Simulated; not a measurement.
# LiH: thermal expansion from first principles

LiH (space group Fm3̄m, No. 225); a = 4.007 Å. Computed with PBE phonons from the program in the quasi-harmonic approximation.

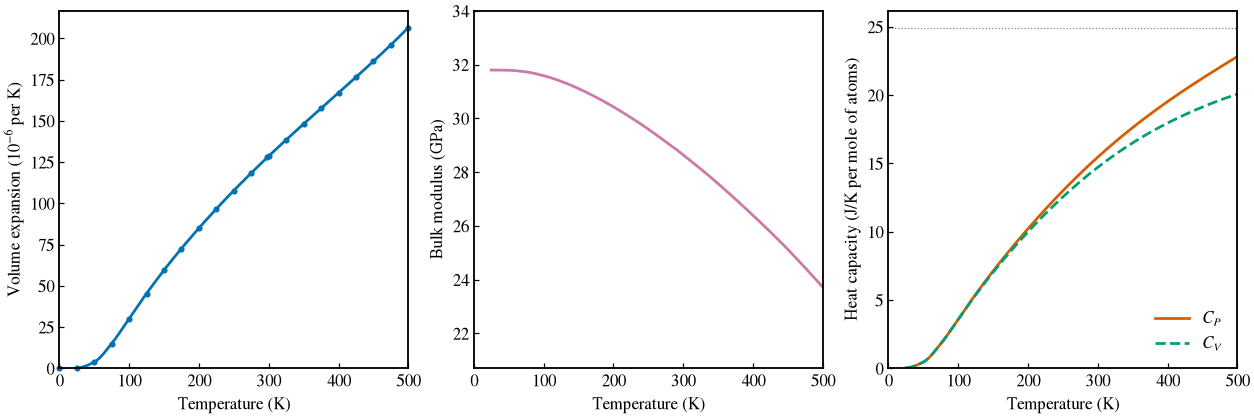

At 300 K the volume grows by 128.7 × 10⁻⁶ per kelvin, which is 42.9 × 10⁻⁶ for a length. The bulk modulus falls from 32 GPa near 0 K to 24 GPa at 500 K. At 500 K the heat capacity at constant pressure exceeds that at constant volume by 2.7 J/K per mole of atoms. These are quasi-harmonic values: phonons at several volumes, no other anharmonic effects.

Measured cost: 2.3 min on 4 threads of Intel Xeon 6975P-C (Granite Rapids), shared host (DFPT phonons and thermal expansion, PBE, LiH, 2 atoms, k-mesh 12×12×12, cutoff 487.2 eV, q-mesh 4×4×4).
